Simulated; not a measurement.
# What a change does: single-point calculation on TiO

System: TiO (Amm2, 2 atoms in the cell).
Method of run A: DFT PBE, scalar-relativistic, plane waves, PAW, no spin polarisation.

The structure derives from an entry of the Crystallography Open Database. Text and figures count atoms from 1; the logs count them from 0 in places.

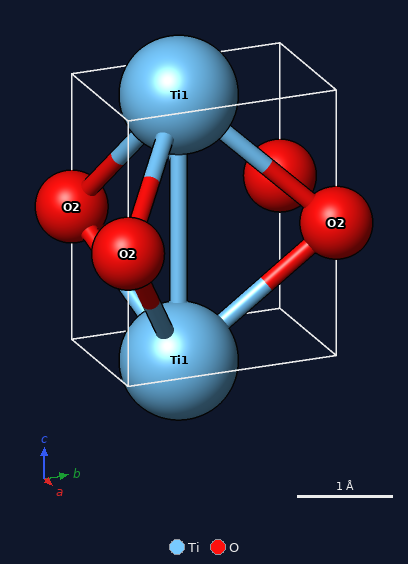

Figure 1. The structure as given in the input (ball-and-stick view of the cell of the calculation, seen slightly off an axis; atoms are numbered from 1 in the order of the input).

## The input, run A
```yaml
crystal:
  lattice:
    - [3.1340815884, 0.0, 0.0]
    - [-1.5670407942, 2.5349596423, 0.0]
    - [0.0, 0.0, 2.8315565]
  atoms:
    - { symbol: Ti, position: [0.6666666667, 0.3333333333, 0.0] }
    - { symbol: O, position: [0.0, 0.0, 0.5] }
basis:
  ecutwfc: 520.0
kpoints:
  mp_grid: { grid: [18, 18, 16] }
hamiltonian:
  xc: pbe
scf:
  occupations: { method: gaussian, width: 0.15 }
output:
  forces: true
  stress: true
  eigenvalues: true
  write_density: true
  write_potential: true
  elf: true
  volumetric_format: npy
```

Launched with:
```bash
dft run input.yaml --threads 1 --pin off --max-ram 2048MiB --backend cpu --events-out ev --progress --plain --runs-dir out
```

Hardware: 1 thread of Intel Xeon (Granite Rapids), 32 GiB of memory available, shared host.

## Output, shortened to warnings, some set-up lines, iterations and results (run A)
```
Basis set: ecut = 520 eV, 615 PW (Γ), exchange–correlation on 48×48×48 points (8 copies of the dense FFT grid, shifted against one another)
Symmetry: 4 space group operations
k-points: 819 of 5184 (time reversal used)
Initial density: superposition of atomic densities (neutral atoms: chi_scale 0, normalization atom), corrected by the library's trained network
[...]
SCF iter   1: F=—  HF=-3069.213690 eV  |F-HF|=—  |Δ(HF+E_count)|=         —  Δρ=1.35e-2  dr2=2.60e-2  ethr=1.77e-3  ⟨swp⟩=4.4  Hψ=45774  notcnv=0
SCF iter   2: F=—  HF=-3069.208542 eV  |F-HF|=—  |Δ(HF+E_count)|=   5.15e-3  Δρ=6.64e-3  dr2=7.78e-3  ethr=1.44e-4  ⟨swp⟩=1.0  Hψ=17199  notcnv=0
SCF iter   3: F=—  HF=-3069.207383 eV  |F-HF|=—  |Δ(HF+E_count)|=   1.16e-3  Δρ=7.07e-4  dr2=5.25e-5  ethr=4.32e-5  ⟨swp⟩=2.9  Hψ=17008  notcnv=0
SCF iter   4: F=—  HF=-3069.207411 eV  |F-HF|=—  |Δ(HF+E_count)|=   2.83e-5  Δρ=1.71e-4  dr2=4.67e-6  ethr=2.91e-7  ⟨swp⟩=2.3  Hψ=15159  notcnv=0
SCF iter   5: F=—  HF=-3069.207412 eV  |F-HF|=—  |Δ(HF+E_count)|=   3.67e-7  Δρ=6.76e-5  dr2=5.85e-7  ethr=2.59e-8  ⟨swp⟩=2.5  Hψ=16584  notcnv=0
SCF iter   6: F=-3069.207412 eV  HF=-3069.207412 eV  |F-HF|=9.14e-10  |Δ(HF+E_count)|=   6.40e-8  Δρ=9.70e-6  dr2=9.46e-9  ethr=5.56e-10  ⟨swp⟩=8.9  Hψ=68885  notcnv=0
SCF 1 converged in 6 iterations: F = -3069.207412 eV  dr2 = 9.46e-9
SCF converged after 6 iterations
Free energy (F): -3069.207412 eV
Harris-Foulkes:  -3069.207412 eV  (|F-HF|=9.14e-10)
Internal energy: -3069.206231 eV  (E = F + TS)
E sigma→0 (E₀):  -3069.206821 eV
Entropy (-TS):   -0.001181 eV (-0.590 meV/atom)
Fermi energy:    14.296903 eV
--- Per-component energies (eV) ---
  E_band       = -142.614437
  E_kinetic    = 445.096738
  E_local      = -1026.241019  (includes V_loc(G=0)·N_el)
  E_nonlocal   = 56.420969
  E_hartree    = 401.937052
  E_xc         = -170.914456
  E_vxc        = -215.730317  (∫ρ·V_xc dr)
  E_paw        = -1205.344108  (= ΣΔE_a)
  E_vpaw       = -206.035959  (= ΣTr[D̂ρ^β])
  E_aug_tail   = 0.000790  (compensation charges beyond the density's cutoff)
  E_ewald      = -1570.162197
  E_smearing   = -0.001181  (= −TS)
  E_closure    = 0.000000  (closes the sum)
  Σ components = -3069.207412   (vs F -3069.207412, Δ=0.00e0)
--- Forces (eV/Å), atoms counted from 1 ---
  atom   1  Ti     0.00000000     0.11471053     0.00000000
  atom   2  O      0.00000000    -0.11471102     0.00000000
  max |Σ_I F_I| component: 4.95e-7 eV/Å
--- Stress (GPa, compression-positive) ---
      -35.733900       0.000000       0.000000
        0.000000     -21.213551       0.000000
        0.000000       0.000000     -10.077866
  P = ⅓ Tr σ = -22.3418 GPa (-223.418 kbar)
```

The input of run B differs as follows (lines with − go, lines with + come):
```diff
-    - [3.1340815884, 0.0, 0.0]
-    - [-1.5670407942, 2.5349596423, 0.0]
+    - [2.8234969265, 0.0, 0.0]
+    - [-1.4117484632, 2.5349596423, 0.0]
```

Predict how the results change.

With the same functional and potentials, run B lies 152.2 meV per atom lower. The pressure goes from −22.34 to −7.31 GPa. The largest force goes from 0.115 to 0.020 eV/Å. The volume per atom goes from 11.25 to 10.13 Å³. The number of SCF iterations is the same. The plane waves at Γ go from 615 to 547.

## Output, shortened to warnings, some set-up lines, iterations and results (run B)
```
Basis set: ecut = 520 eV, 547 PW (Γ), exchange–correlation on 48×48×48 points (8 copies of the dense FFT grid, shifted against one another)
Symmetry: 4 space group operations
k-points: 819 of 5184 (time reversal used)
Initial density: superposition of atomic densities (neutral atoms: chi_scale 0, normalization atom), corrected by the library's trained network
[...]
SCF iter   1: F=—  HF=-3069.513670 eV  |F-HF|=—  |Δ(HF+E_count)|=         —  Δρ=1.17e-2  dr2=1.40e-2  ethr=1.77e-3  ⟨swp⟩=4.6  Hψ=46887  notcnv=0
SCF iter   2: F=—  HF=-3069.512167 eV  |F-HF|=—  |Δ(HF+E_count)|=   1.50e-3  Δρ=6.30e-3  dr2=4.78e-3  ethr=7.78e-5  ⟨swp⟩=1.0  Hψ=17199  notcnv=0
SCF iter   3: F=—  HF=-3069.511832 eV  |F-HF|=—  |Δ(HF+E_count)|=   3.35e-4  Δρ=4.55e-4  dr2=2.64e-5  ethr=2.65e-5  ⟨swp⟩=2.4  Hψ=14065  notcnv=0
SCF iter   4: F=—  HF=-3069.511847 eV  |F-HF|=—  |Δ(HF+E_count)|=   1.48e-5  Δρ=5.80e-5  dr2=3.15e-7  ethr=1.46e-7  ⟨swp⟩=2.5  Hψ=15745  notcnv=0
SCF iter   5: F=-3069.511847 eV  HF=-3069.511847 eV  |F-HF|=1.82e-8  |Δ(HF+E_count)|=   2.16e-7  Δρ=1.53e-5  dr2=2.64e-8  ethr=1.75e-9  ⟨swp⟩=2.2  Hψ=15359  notcnv=0
SCF iter   6: F=-3069.511847 eV  HF=-3069.511847 eV  |F-HF|=7.67e-10  |Δ(HF+E_count)|=   7.67e-9  Δρ=2.71e-6  dr2=9.59e-10  ethr=1.46e-10  ⟨swp⟩=5.2  Hψ=54299  notcnv=0
SCF 1 converged in 6 iterations: F = -3069.511847 eV  dr2 = 9.59e-10
SCF converged after 6 iterations
Free energy (F): -3069.511847 eV
Harris-Foulkes:  -3069.511847 eV  (|F-HF|=7.67e-10)
Internal energy: -3069.511282 eV  (E = F + TS)
E sigma→0 (E₀):  -3069.511565 eV
Entropy (-TS):   -0.000564 eV (-0.282 meV/atom)
Fermi energy:    16.132951 eV
--- Per-component energies (eV) ---
  E_band       = -112.601167
  E_kinetic    = 449.572327
  E_local      = -941.444625  (includes V_loc(G=0)·N_el)
  E_nonlocal   = 56.274694
  E_hartree    = 373.692051
  E_xc         = -172.287472
  E_vxc        = -217.619719  (∫ρ·V_xc dr)
  E_paw        = -1205.875754  (= ΣΔE_a)
  E_vpaw       = -206.767940  (= ΣTr[D̂ρ^β])
  E_aug_tail   = 0.000875  (compensation charges beyond the density's cutoff)
  E_ewald      = -1629.443379
  E_smearing   = -0.000564  (= −TS)
  E_closure    = 0.000000  (closes the sum)
  Σ components = -3069.511847   (vs F -3069.511847, Δ=0.00e0)
--- Forces (eV/Å), atoms counted from 1 ---
  atom   1  Ti    -0.00000000    -0.01992344     0.00000000
  atom   2  O      0.00000000     0.01993089     0.00000000
  max |Σ_I F_I| component: 7.45e-6 eV/Å
--- Stress (GPa, compression-positive) ---
       -3.703472      -0.000000       0.000000
       -0.000000     -14.739866       0.000000
        0.000000       0.000000      -3.485160
  P = ⅓ Tr σ = -7.3095 GPa (-73.095 kbar)
```

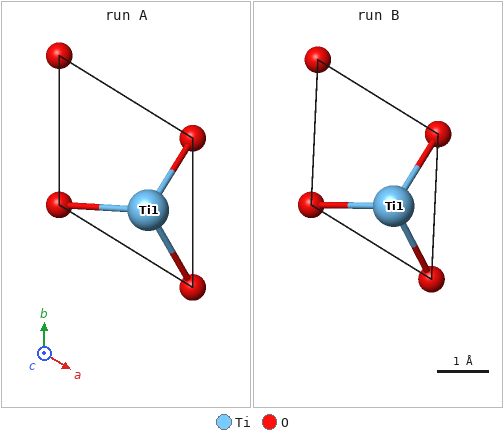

Figure 2. The two input geometries at one scale (ball-and-stick view of the cell of the calculation, along the c axis). The atoms keep their places relative to the cell (all moves are under 0.005 Å). Cell: a 3.134 → 2.823 Å (−9.9 %), b 2.980 → 2.902 Å (−2.6 %), c stays at 2.832 Å, γ 121.7° → 119.1°. Volume −9.9 %. Among the contacts that change: Ti–Ti 3.134 → 2.823 Å, O–Ti 2.275 → 2.171 Å, Ti–Ti 2.980 → 2.902 Å.

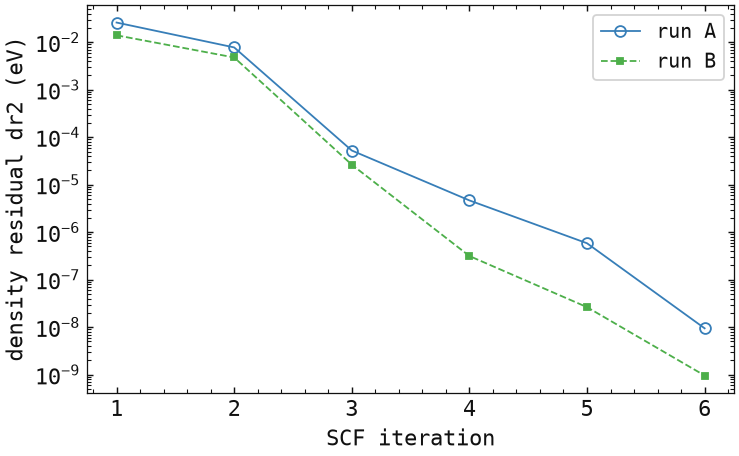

Figure 3. Convergence of the two runs: density residual dr2 against the SCF iteration. Run A takes 6 iterations in all, and run B takes 6.

## The two runs side by side

| quantity | run A | run B |
| --- | --- | --- |
| outcome | converged | converged |
| free energy per atom (eV) | −1534.6037 | −1534.7559 |
| energy per atom, smearing taken to zero (eV) | −1534.6034 | −1534.7558 |
| pressure (GPa) | −22.34 | −7.31 |
| volume per atom (Å³) | 11.25 | 10.13 |
| largest force (eV/Å) | 0.115 | 0.020 |
| SCF iterations | 6 | 6 |
| irreducible k-points | 819 | 819 |
| plane waves at Γ | 615 | 547 |
| wall time (shared host) | 18 s | 15 s |
